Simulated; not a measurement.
# The substitutional impurity Te_O in ZnO (P6_3mc) at charge 0, part 2 of 2

Wanted: the geometry of Te_O at charge 0 in ZnO (P6_3mc), and the states that it brings. We take a cell of 72 host atoms with 1 O taken out and 1 Te put in.

Plane-wave PAW DFT, r2SCAN; relaxation and single points of a defect supercell.

So far: The starting structure; Geometry, r2SCAN.

### Step 2. Geometry, r2SCAN (continued)

Level of this step: plane-wave PAW DFT, r2SCAN; relaxation of all atoms of a defect supercell; PAW set soft_1.

Relaxation path:

```
step  energy less that of the first step (eV)  largest force component (eV/Å)
   1                                   0.0000                         12.8023
   2                                  -6.2238                          4.2780
   3                                  -8.7158                          1.7540
   4                                  -9.4504                          0.2430
   5                                  -9.4751                          0.0398
   6                                  -9.4755                          0.0430
   7                                  -9.4754                          0.0159
```

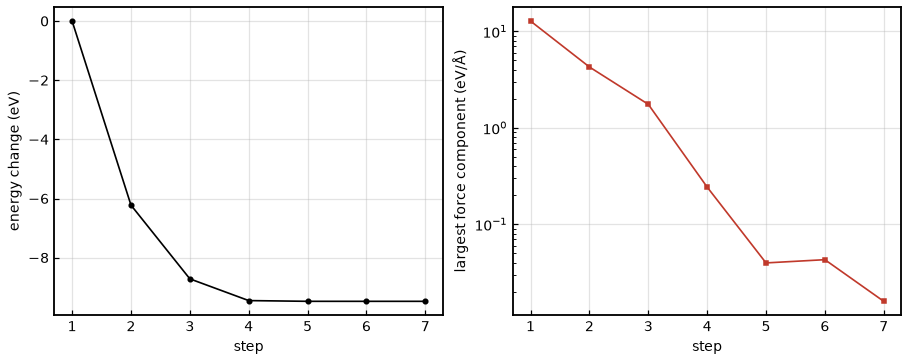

Energy and largest force along the relaxation.

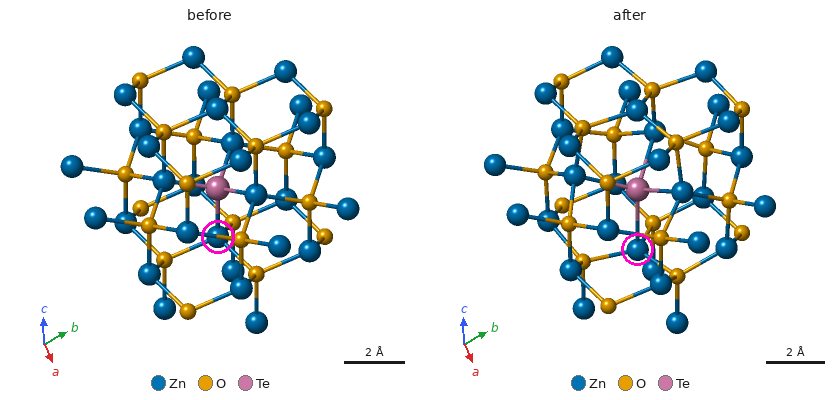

Before and after: the atoms that start within 5 Å of the centre. Zn33, which moves most, is ringed if it is among them.

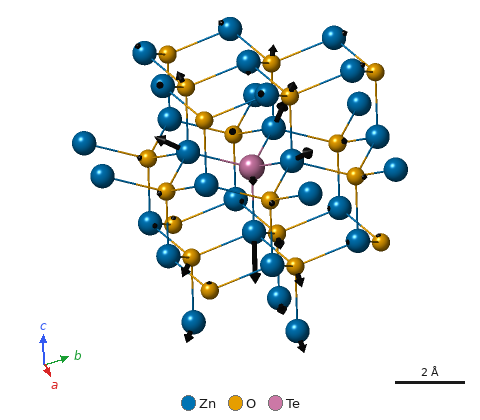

Displacements in the relaxation from the typed sites near the centre, exaggerated, the mean shift taken out; the longest in the cell stands for 0.65 Å.

The atoms that moved most (Å, from the sites as typed, ahead of the random displacement, the mean shift of all atoms taken out):

```csv
atom,dx,dy,dz,length
Zn33,0.011,-0.006,-0.654,0.654
Zn38,-0.341,0.196,0.204,0.443
Zn62,0.321,0.187,0.206,0.424
Zn30,-0.001,-0.368,0.207,0.423
O60,0.090,0.043,-0.192,0.216
O28,0.007,-0.099,-0.191,0.215
O36,-0.073,0.041,-0.186,0.205
Zn58,0.054,0.042,-0.180,0.193
```

The largest force component ends at 0.0159 eV/Å, within the tolerance of 0.02 eV/Å. The energy fell by 9.48 eV, counted from the randomly displaced start.

Neighbours of Te35 at the end:

| atom | distance (Å) |
| --- | --- |
| Zn38 | 2.446 |
| Zn30 | 2.446 |
| Zn62 | 2.446 |
| Zn33 | 2.496 |
| O36 | 3.287 |
| O3 | 3.309 |
| Zn37 | 3.310 |
| O67 | 3.310 |
| O60 | 3.313 |
| O43 | 3.314 |
| O28 | 3.314 |
| O11 | 3.316 |
| O27 | 3.322 |
| O59 | 3.323 |

### Step 3. Single point on the relaxed structure

The relaxed structure is kept and the sampling changed to a 2×2×2 shifted mesh. This run also reports how far each state near the gap is spread.

The sampling is now a 2×2×2 shifted mesh.

q0.point/input.yaml reads:

```yaml
crystal:
  checkpoint: "../q0.relax.run"
  host: checkpoint
basis:
  ecutwfc: 500
  xc_grid: 2
hamiltonian:
  xc: r2scan
  pseudopotentials: { kind: paw, paw: { folder: soft_1 } }
kpoints:
  mp_grid: { grid: [2, 2, 2], shift: [0.5, 0.5, 0.5] }
scf:
  occupations: { method: fermi_dirac, width: 0.01 }
  max_iter: 80
output:
  forces: true
  eigenvalues: true
  charged_corrections:
    epsilon: [5.3, 5.3, 5.34]
    static_epsilon: [10.07, 10.07, 10.93]
    defect_position: [0.555556, 0.444444, 0.439946]
  eigenstates: { localisation: true }
  populations: true
  band_densities: [{ bands: [v1, v1] }, { bands: [c1, c1] }]
  write_density: true
  write_potential: true
  volumetric_format: npy
checkpoint:
  read: "../q0.relax.run"
  write: "../q0.point.run"
  compress: false
  write_wavefunctions: false
  write_every: 100000
```

On the command line:

```
$ dft run input.yaml --threads 4 --pin off --max-ram 15073MiB --backend cpu --events-out ev --progress --plain --runs-dir out
```

Numbers of over 12 decimals in the logs are rounded to 6 here.

The program printed:

```text
[...]
crystal.checkpoint: the structure is that of <dir>, a `relax` run, at its step 7: its result, under r2scan at a charge of 0 e; 72 atoms read, 0 with a starting moment; crystal.structure_sha256 for this input is
[...]
Crystal: 72 atoms, lattice volume = 850.248 Å³
Basis set: ecut = 500 eV, 21561 PW (Γ), exchange–correlation on 144×144×160 points (8 copies of the dense FFT grid, shifted against one another)
Bands: 401, of which v1, the nominal top of the filled ones, is band 329 counted from 1 (328 counted from 0)
Symmetry: 1 space group operations
[...]
k-points: 4 of 8 (time reversal used)
[...]
Stability of the state it starts from, as read at its close in the unpolarized treatment: not read negative (Ritz values of 1 − χ₀K, real part plus size of imaginary part, from 0.99 to 1.1, by its mixing steps under no symmetry)
[...]
SCF iter   8: F=-146641.471383 eV  HF=-146641.471383 eV  |F-HF|=5.56e-9  |Δ(HF+E_count)|=   2.74e-9  Δρ=8.68e-7  dr2=1.00e-8  dr2_τ=1.76e-10  ethr=1.52e-11  ⟨swp⟩=10.2  Hψ=11175  notcnv=0
SCF 1 converged in 8 iterations: F = -146641.471383 eV  dr2 = 1.00e-8
[...]
SCF converged after 8 iterations
Free energy (F): -146641.471383 eV
[...]
Internal energy: -146641.471383 eV  (E = F + TS)
E sigma→0 (E₀):  -146641.471383 eV
Fermi energy:    8.649381 eV
[...]
--- Forces (eV/Å), atoms counted from 1 ---
  atom   1  Zn    -0.01664914     0.01147430     0.00434000
  atom   2  Zn     0.01901978    -0.01240838    -0.00142283
  atom   3  O     -0.02900730    -0.02835685    -0.00262043
  [... 23 atoms left out ...]
  atom  27  O     -0.00294115     0.00309518    -0.00522280
  [... 2 atoms left out ...]
  atom  30  Zn     0.00987309    -0.00367376    -0.00250963
  [... 2 atoms left out ...]
  atom  33  Zn    -0.01326716     0.00546129    -0.01201280
  [... 1 atom left out ...]
  atom  35  Te     0.02430512    -0.01324526    -0.00619083
  [... 1 atom left out ...]
  atom  37  Zn    -0.00850913     0.00821288     0.00479576
  atom  38  Zn    -0.00152868    -0.00000924     0.01320169
  [... 20 atoms left out ...]
  atom  59  O     -0.00701041     0.00380757    -0.00836228
  [... 2 atoms left out ...]
  atom  62  Zn     0.00405088    -0.00985450     0.00257550
  [... 4 atoms left out ...]
  atom  67  O      0.00913409     0.03706035    -0.00307593
  [... 5 atoms left out ...]
  max |Σ_I F_I| component: 1.33e-3 eV/Å
--- Band table (eV) ---
[...]
[... further k-points left out ...]
--- Löwdin populations: 72 sites ---
  site symbol       q [e]
     0     Zn     10.5161
     1     Zn     10.5150
     2      O      7.3158
  [... 23 atoms left out ...]
    26      O      7.3156
  [... 2 atoms left out ...]
    29     Zn     10.5855
  [... 2 atoms left out ...]
    32     Zn     10.5702
  [... 1 atom left out ...]
    34     Te     17.0240
  [... 1 atom left out ...]
    36     Zn     10.5250
    37     Zn     10.5856
  [... 20 atoms left out ...]
    58      O      7.3156
  [... 2 atoms left out ...]
    61     Zn     10.5854
  [... 4 atoms left out ...]
    66      O      7.3157
  [... 5 atoms left out ...]
  spilling = 0.009159 (of n_electrons = 658.000000)
--- Band densities, each state counted as filled ---
  window                                       electrons  max residual (eV)  cut levels
  bands: [v1, v1]                               2.000000             2.1e-9           0
  bands: [c1, c1]                               2.000000             7.0e-5           0
```

The job ended after 3.8 min (4 threads of Arm Neoverse V1, shared host; peak memory 7.5 GiB; 15 min of CPU time).

Reading the cycles: dr2 is the Hartree energy of the density residual (eV), the measure of convergence; HF is the Harris–Foulkes estimate of the energy, which meets the free energy F at convergence.

Under r2SCAN at a 2×2×2 shifted mesh the largest force component on this structure is 0.04 eV/Å.

States next to the filling edge at the first k-point, on the run's own zero (eigenstates.tsv). The participation number counts the atoms that a state is spread over, of 72; bands count from 0.

| spin | band | energy (eV) | occupation | participation | largest share on | share |
| --- | --- | --- | --- | --- | --- | --- |
| both | 323 | 6.890 | 2.00 | 52.0 | O44 | 0.04 |
| both | 324 | 7.008 | 2.00 | 55.2 | O20 | 0.03 |
| both | 325 | 7.064 | 2.00 | 53.0 | O52 | 0.04 |
| both | 326 | 7.507 | 2.00 | 7.5 | Te35 | 0.33 |
| both | 327 | 7.599 | 2.00 | 8.0 | Te35 | 0.31 |
| both | 328 | 7.728 | 2.00 | 7.4 | Te35 | 0.32 |
| both | 329 | 10.035 | 0.00 | 70.2 | O48 | 0.02 |
| both | 330 | 10.848 | 0.00 | 59.4 | O48 | 0.03 |
| both | 331 | 10.953 | 0.00 | 57.0 | Zn37 | 0.03 |
| both | 332 | 11.200 | 0.00 | 67.4 | O23 | 0.02 |
| both | 333 | 11.744 | 0.00 | 58.7 | O52 | 0.03 |

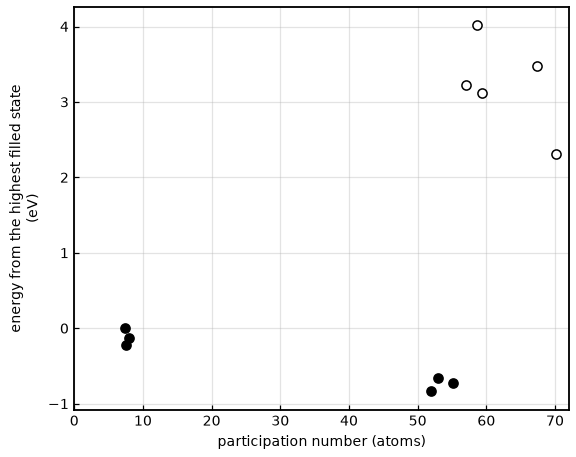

States next to the filling edge at the first k-point: energy against spread. Filled marks are occupied, open marks empty.

Under r2SCAN at the first k-point of a 2×2×2 shifted mesh, the highest filled state is spread over 7 of 72 atoms, and the lowest empty one, 2.31 eV above it, is spread over 70 of 72 atoms.

Valence electrons by atom (Löwdin), nearest atoms first, with the excess over far atoms of the same element, which can also hold differences between inequivalent host sites (the log counts sites from 0):

```csv
atom,distance from the centre (Å),electrons,excess
Te35,0.14,17.024,-
Zn30,2.38,10.585,0.069
Zn62,2.39,10.585,0.069
Zn38,2.41,10.586,0.069
Zn33,2.63,10.570,0.054
Zn37,3.17,10.525,0.009
O3,3.30,7.316,-0.003
O27,3.30,7.316,-0.003
```

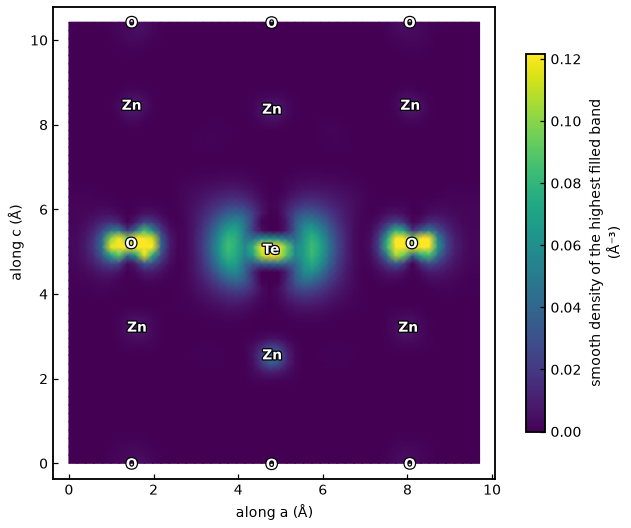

Smooth density of the highest filled band in the ac plane at fractional y = 0.444, through the centre, with atoms of Zn and O and Te within 0.45 Å of it.

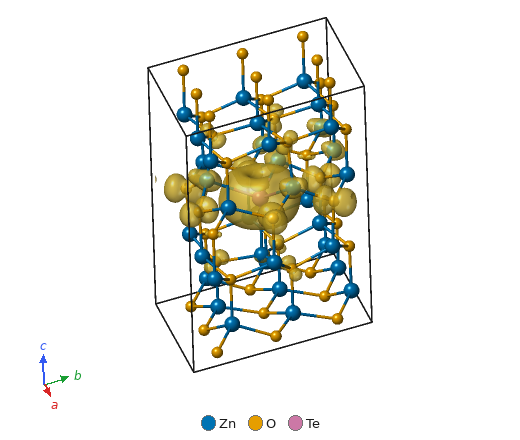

Surface of smooth density of the highest filled band = 0.016 Å⁻³, which holds about 70 % of the integral of its size.

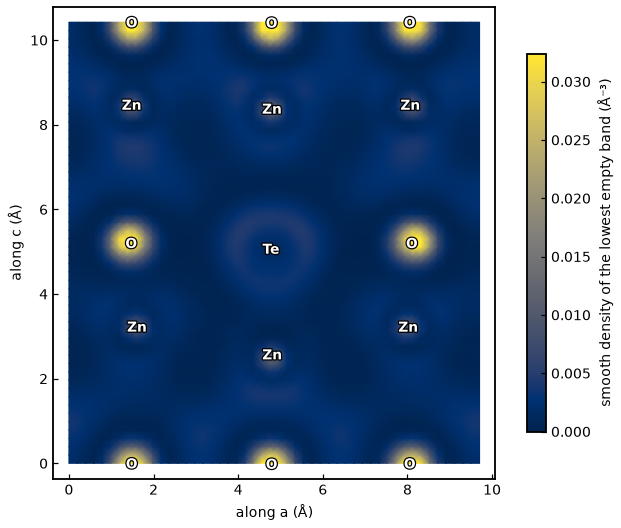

Smooth density of the lowest empty band in the ac plane at fractional y = 0.444, through the centre, with atoms of Zn and O and Te within 0.45 Å of it.

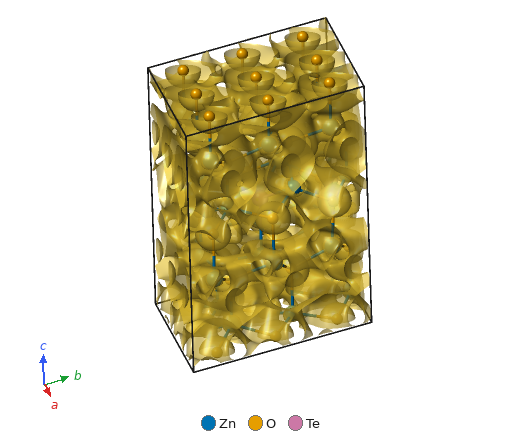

Surface of smooth density of the lowest empty band = 0.002 Å⁻³, which holds about 70 % of the integral of its size.

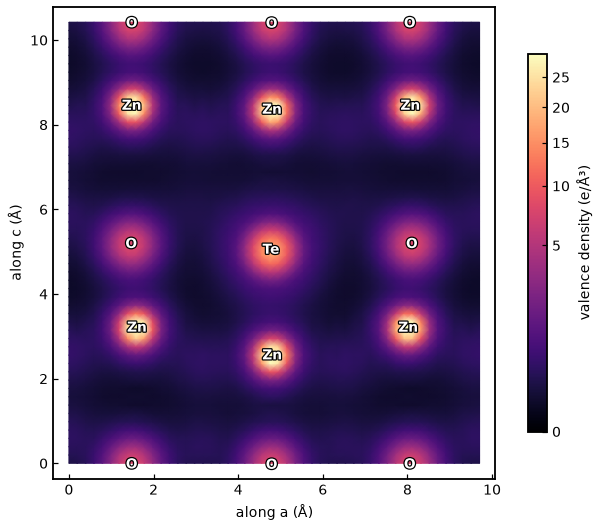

Valence density in the ac plane at fractional y = 0.444, through the centre, with atoms of Zn and O and Te within 0.45 Å of it. It is the smooth field of the valence electrons, not physical close to the nuclei. The colour scale is stretched toward low values.

From the caveats of place-levels on the r2SCAN run of this state at a 2×2×2 shifted mesh, each cut to its opening words:

- charge 0: its displacements don't fall off away from the defect: farther atoms stand 0.051 Å off the host's places

### Step 4. Outcome

```
charge                                                                 : 0
total moment                                                           : none, the run has no spin polarisation
energy gained in the first finished relaxation of this state as set up : 9.48 eV, from the randomly displaced start
largest displacement from the ideal sites                              : 0.65 Å
neighbours of Te35                                                     : Zn 2.45, Zn 2.45, Zn 2.45, Zn 2.50, O 3.29, O 3.31, Zn 3.31, O 3.31, O 3.31, O 3.31, O 3.31, O 3.32, O 3.32, O 3.32 Å
move of Te35 off its site                                              : 0.14 Å
highest filled state at the first k-point                              : spread over 7 of 72 atoms
lowest empty state at the first k-point                                : 2.31 eV above it, spread over 70 of 72 atoms
```

What this shows: At charge 0 the cell relaxes by 9.48 eV from its start (a figure that depends in part on that start) in its first finished relaxation; after the last one (r2SCAN) atoms stand up to 0.65 Å from the ideal sites; at the first k-point the highest filled state is spread over 7 of 72 atoms and the lowest empty one lies 2.31 eV above it. place-levels (r2SCAN) holds charge 0 at 0 μB, and puts (+1/0) at 0.24 eV and (0/−1) at 1.26 eV (with band filling) above the valence top, with a gap of 1.23 eV. The energy fell by 9.475 eV from the randomly displaced start; against the sites as typed, Zn33 ends farthest off, by 0.65 Å, once the mean shift is taken out. What this leaves open: r2SCAN makes the gap too small and tends to spread out bound carriers; spin–orbit coupling, which can matter with heavy atoms, is left out.

[Logs are printed without paths, hosts, clocks, repeated set-up lines and the standing remarks that a program may print on its own settings, such as how far it seeks lower states.]

[Hosts, paths, dates, database ids (printed as entryN), source tags and the programs' standing remarks are cut or masked in the printed files.]

[A defect's name tells the site on which it was built; relaxed atoms can leave that site.]

[For some hosts the program warned that the k-mesh of the response run may be too coarse for force constants and the static dielectric constant; such warnings are not shown here.]
